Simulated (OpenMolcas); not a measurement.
# Multiconfigurational calculation, with input and output: Co⁴⁺

System: Co⁴⁺, among 5 point charges of −2.6 e at 2.03 Å, trigonal bipyramid (D3h), axial distortion 1.13, whose field is part of the energies.
Method: state-averaged SS-CASPT2, IPEA shift 0.25, imaginary shift 0.1 hartree, closed shells 3s 3p correlated, active space 5 electrons in the shell 3d, basis ANO-RCC-VTZP, DKH2 scalar Hamiltonian, spin-orbit coupling by RASSI with atomic mean-field integrals (OpenMolcas).

## The input
```
&GATEWAY
Coord
1

Co 0.0 0.0 0.0
Basis=ANO-RCC-VTZP
Group=NoSym
NoMove
AngMom=0.0 0.0 0.0
AMFI
XField
5 Angstrom 0
2.030000 0.000000 0.000000 -2.600000
-1.015000 1.758032 0.000000 -2.600000
-1.015000 -1.758032 0.000000 -2.600000
0.000000 0.000000 2.293900 -2.600000
0.000000 0.000000 -2.293900 -2.600000
&SEWARD
&RASSCF
FileOrb=start.orb
Symmetry=1
Spin=6
nActEl=5 0 0
Inactive=9
Ras2=5
CIRoot=1 1 1
SDav=1
CIMx=300
Iter=120 100
PrWF=0.3
OrbListing=Nothing
MaxOrb=0
>>> COPY $Project.JobIph JOB001
&RASSCF
FileOrb=start.orb
Symmetry=1
Spin=4
nActEl=5 0 0
Inactive=9
Ras2=5
CIRoot=24 24 1
SDav=24
CIMx=300
Iter=120 100
PrWF=0.3
OrbListing=Nothing
MaxOrb=0
>>> COPY $Project.JobIph JOB002
&RASSCF
FileOrb=start.orb
Symmetry=1
Spin=2
nActEl=5 0 0
Inactive=9
Ras2=5
CIRoot=75 75 1
SDav=75
CIMx=300
Iter=120 100
PrWF=0.3
OrbListing=Nothing
MaxOrb=0
>>> COPY $Project.JobIph JOB003
&RASSI
NrOfJobIphs=3 1 24 75
1
1 2 3 4 5 6 7 8 9 10 11 12 13 14 15 16 17 18 19 20 21 22 23 24
1 2 3 4 5 6 7 8 9 10 11 12 13 14 15 16 17 18 19 20 21 22 23 24 25 26 27
28 29 30 31 32 33 34 35 36 37 38 39 40 41 42 43 44 45 46 47 48 49 50 51
52 53 54 55 56 57 58 59 60 61 62 63 64 65 66 67 68 69 70 71 72 73 74 75
IphNames
JOB001
JOB002
JOB003
EJob
SpinOrbit
DIPRint=1.0
SOCoupling=1000.0
Subsets=2
Property=9
'ANGMOM' 1 'ANGMOM' 2 'ANGMOM' 3 'MLTPL  1' 1 'MLTPL  1' 2 'MLTPL  1' 3
'AMFI' 1 'AMFI' 2 'AMFI' 3
SOProperty=3
'ANGMOM' 1 'ANGMOM' 2 'ANGMOM' 3
>>> COPY JOB001 $Project.JobIph
&CASPT2
Multistate=1 1
Frozen=5
IPEA=0.25
Imaginary=0.1
MaxIter=60
WThr=0.0 0.3 0.05
PrWF=0.5
NoMix
>>> COPY JOB002 $Project.JobIph
&CASPT2
Multistate=24 1 2 3 4 5 6 7 8 9 10 11 12 13 14 15 16 17 18 19 20 21 22
23 24
NoMult
Frozen=5
IPEA=0.25
Imaginary=0.1
MaxIter=60
WThr=0.0 0.3 0.05
PrWF=0.5
NoMix
>>> COPY JOB003 $Project.JobIph
&CASPT2
Multistate=75 1 2 3 4 5 6 7 8 9 10 11 12 13 14 15 16 17 18 19 20 21 22
23 24 25 26 27 28 29 30 31 32 33 34 35 36 37 38 39 40 41 42 43 44 45 46
47 48 49 50 51 52 53 54 55 56 57 58 59 60 61 62 63 64 65 66 67 68 69 70
71 72 73 74 75
NoMult
Frozen=5
IPEA=0.25
Imaginary=0.1
MaxIter=60
WThr=0.0 0.3 0.05
PrWF=0.5
NoMix
```

The file start.orb holds starting orbitals from an earlier step. A driver script formed the levels outside the program, from RASSI's spin-orbit matrix and the CASPT2 energies (for multi-state variants, the effective Hamiltonian), averaged over the components of each term or state. The log and the time are those of the CASPT2 step.

Hardware: 1 CPU thread, shared host.

## The program's output (extracts)
```
--- CASPT2 ---
Orbital specifications:
      -----------------------

      Symmetry species                           1
                                                 a
      Frozen orbitals                            5
      Inactive orbitals                          4
      Active orbitals                            5
      Secondary orbitals                        45
      Deleted orbitals                           0
      Number of basis functions                 59
Type of calculation                        SS-CASPT2
      Fock operator                              state-specific
      IPEA shift                                 0.25
      Real shift                                 0.00
      Imaginary shift                            0.10
      The input orbitals will be transformed to quasi-canonical
Reference energy:       -1400.9745101030
      E2 (Non-variational):      -0.3342257331
      Shift correction:          -0.0000467010
      E2 (Variational):          -0.3342724341
      Total energy:           -1401.3087825371
      Residual norm:              0.0000001991
      Reference weight:           0.96607
      Contributions to the CASPT2 correlation energy
      Active & Virtual Only:         -0.0593531648
      One Inactive Excited:          -0.1768425682
      Two Inactive Excited:          -0.0980300002
::    CASPT2 Root  1     Total energy:  -1401.30878254
--- CASPT2 ---
Orbital specifications:
      -----------------------

      Symmetry species                           1
                                                 a
      Frozen orbitals                            5
      Inactive orbitals                          4
      Active orbitals                            5
      Secondary orbitals                        45
      Deleted orbitals                           0
      Number of basis functions                 59
Type of calculation                        SS-CASPT2
      Fock operator                              state-specific
      IPEA shift                                 0.25
      Real shift                                 0.00
      Imaginary shift                            0.10
      The input orbitals will be transformed to quasi-canonical
Reference energy:       -1400.7821721290
      E2 (Non-variational):      -0.3499073175
      Shift correction:          -0.0000536722
      E2 (Variational):          -0.3499609897
      Total energy:           -1401.1321331187
      Residual norm:              0.0000002416
      Reference weight:           0.96354
      Contributions to the CASPT2 correlation energy
      Active & Virtual Only:         -0.0670725471
      One Inactive Excited:          -0.1853001674
      Two Inactive Excited:          -0.0975346030
Reference energy:       -1400.7821720512
      E2 (Non-variational):      -0.3499072724
      Shift correction:          -0.0000536364
      E2 (Variational):          -0.3499609088
      Total energy:           -1401.1321329600
      Residual norm:              0.0000005526
      Reference weight:           0.96354
      Contributions to the CASPT2 correlation energy
      Active & Virtual Only:         -0.0670725651
      One Inactive Excited:          -0.1853000985
      Two Inactive Excited:          -0.0975346088
::    CASPT2 Root  1     Total energy:  -1401.13213312
::    CASPT2 Root  2     Total energy:  -1401.13213296
::    CASPT2 Root  3     Total energy:  -1401.13179376
::    CASPT2 Root  4     Total energy:  -1401.13179361
::    CASPT2 Root  5     Total energy:  -1401.13133330
::    CASPT2 Root  6     Total energy:  -1401.13130541
::    CASPT2 Root  7     Total energy:  -1401.13086083
::    CASPT2 Root  8     Total energy:  -1401.13132978
::    CASPT2 Root  9     Total energy:  -1401.13139649
::    CASPT2 Root 10     Total energy:  -1401.11118859
::    CASPT2 Root 11     Total energy:  -1401.10828227
::    CASPT2 Root 12     Total energy:  -1401.10828201
::    CASPT2 Root 13     Total energy:  -1401.09647420
::    CASPT2 Root 14     Total energy:  -1401.09647439
::    CASPT2 Root 15     Total energy:  -1401.09599746
::    CASPT2 Root 16     Total energy:  -1401.09605187
::    CASPT2 Root 17     Total energy:  -1401.09500567
::    CASPT2 Root 18     Total energy:  -1401.01824790
::    CASPT2 Root 19     Total energy:  -1401.01750106
::    CASPT2 Root 20     Total energy:  -1401.01750165
::    CASPT2 Root 21     Total energy:  -1401.01686098
::    CASPT2 Root 22     Total energy:  -1401.01686104
::    CASPT2 Root 23     Total energy:  -1401.01703829
::    CASPT2 Root 24     Total energy:  -1401.01714721
--- CASPT2 ---
Orbital specifications:
      -----------------------

      Symmetry species                           1
                                                 a
      Frozen orbitals                            5
      Inactive orbitals                          4
      Active orbitals                            5
      Secondary orbitals                        45
      Deleted orbitals                           0
      Number of basis functions                 59
Type of calculation                        SS-CASPT2
      Fock operator                              state-specific
      IPEA shift                                 0.25
      Real shift                                 0.00
      Imaginary shift                            0.10
      The input orbitals will be transformed to quasi-canonical
Reference energy:       -1400.6999439422
      E2 (Non-variational):      -0.3501857164
      Shift correction:          -0.0000518851
      E2 (Variational):          -0.3502376015
      Total energy:           -1401.0501815437
      Residual norm:              0.0000004276
      Reference weight:           0.96392
      Contributions to the CASPT2 correlation energy
      Active & Virtual Only:         -0.0653949703
      One Inactive Excited:          -0.1951311675
      Two Inactive Excited:          -0.0896595786
Reference energy:       -1400.6999439375
      E2 (Non-variational):      -0.3502676026
      Shift correction:          -0.0000519349
      E2 (Variational):          -0.3503195375
      Total energy:           -1401.0502634751
      Residual norm:              0.0000004505
      Reference weight:           0.96390
      Contributions to the CASPT2 correlation energy
      Active & Virtual Only:         -0.0654185986
      One Inactive Excited:          -0.1951833969
      Two Inactive Excited:          -0.0896656071
::    CASPT2 Root  1     Total energy:  -1401.05018154
::    CASPT2 Root  2     Total energy:  -1401.05026348
::    CASPT2 Root  3     Total energy:  -1401.05012401
::    CASPT2 Root  4     Total energy:  -1401.05026495
::    CASPT2 Root  5     Total energy:  -1401.04971350
::    CASPT2 Root  6     Total energy:  -1401.04970871
::    CASPT2 Root  7     Total energy:  -1401.05034001
::    CASPT2 Root  8     Total energy:  -1401.05034009
::    CASPT2 Root  9     Total energy:  -1401.04917454
::    CASPT2 Root 10     Total energy:  -1401.05131595
::    CASPT2 Root 11     Total energy:  -1401.05112374
::    CASPT2 Root 12     Total energy:  -1401.04918896
::    CASPT2 Root 13     Total energy:  -1401.04914122
::    CASPT2 Root 14     Total energy:  -1401.02985807
::    CASPT2 Root 15     Total energy:  -1401.02985790
::    CASPT2 Root 16     Total energy:  -1401.02996712
::    CASPT2 Root 17     Total energy:  -1401.02988012
::    CASPT2 Root 18     Total energy:  -1401.03047366
::    CASPT2 Root 19     Total energy:  -1401.02243649
::    CASPT2 Root 20     Total energy:  -1401.02242651
::    CASPT2 Root 21     Total energy:  -1401.02204065
::    CASPT2 Root 22     Total energy:  -1401.01940345
::    CASPT2 Root 23     Total energy:  -1401.01945910
::    CASPT2 Root 24     Total energy:  -1401.01838555
::    CASPT2 Root 25     Total energy:  -1401.01838564
::    CASPT2 Root 26     Total energy:  -1400.99690938
::    CASPT2 Root 27     Total energy:  -1400.99690143
::    CASPT2 Root 28     Total energy:  -1400.99678553
::    CASPT2 Root 29     Total energy:  -1400.99687063
::    CASPT2 Root 30     Total energy:  -1400.99628635
```

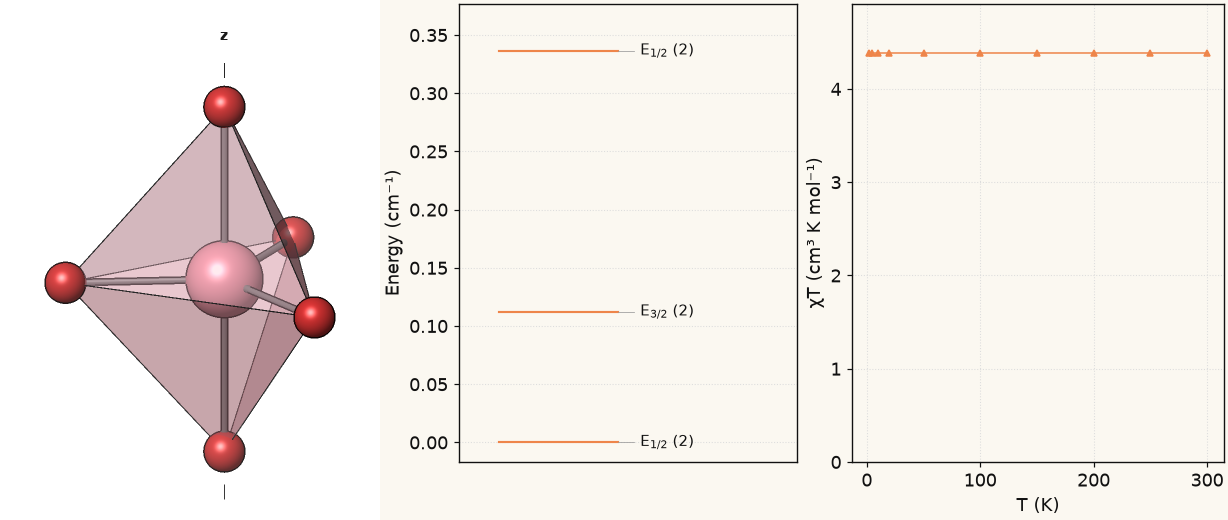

Co⁴⁺ (3d⁵) among 5 point charges of −2.6 e at 2.03 Å, arranged as: trigonal bipyramid (D3h), axial distortion 1.13, with its levels and susceptibility. Labels give the representation in O, Td, D4 or D3 as the site allows (double group for half-integer spin) where it could be assigned and, in brackets, the degeneracy; spin-free states, where drawn, share the zero of the spin-orbit levels. Powder susceptibility by Van Vleck's formula. The ground level is E₁/₂, a Kramers doublet, 100 % from states of spin multiplicity 6. Its principal g values are 2.00, 6.01 and 6.01, easy-plane. The next level lies at 0.11 cm⁻¹ (E₃/₂). χT is 4.38 cm³ K mol⁻¹ at 2 K and 4.38 at 300 K, an effective moment of 5.92 μB.

## Summary

```
                                 quantity                value
                                  outcome            converged
      energy of the lowest spin-free term  −1401.30878 hartree
    energy of the lowest spin-orbit level  −1401.30904 hartree
                CASPT2 correlation energy      −0.3343 hartree
largest spread among components of a term            42.2 cm⁻¹
                  lowest reference weight                0.955
                                wall time                 17 s
```

## Remarks

Limits: point charges lack covalency, field too small at true ligand charges; small active space favours high spin, ground spin may be wrong.
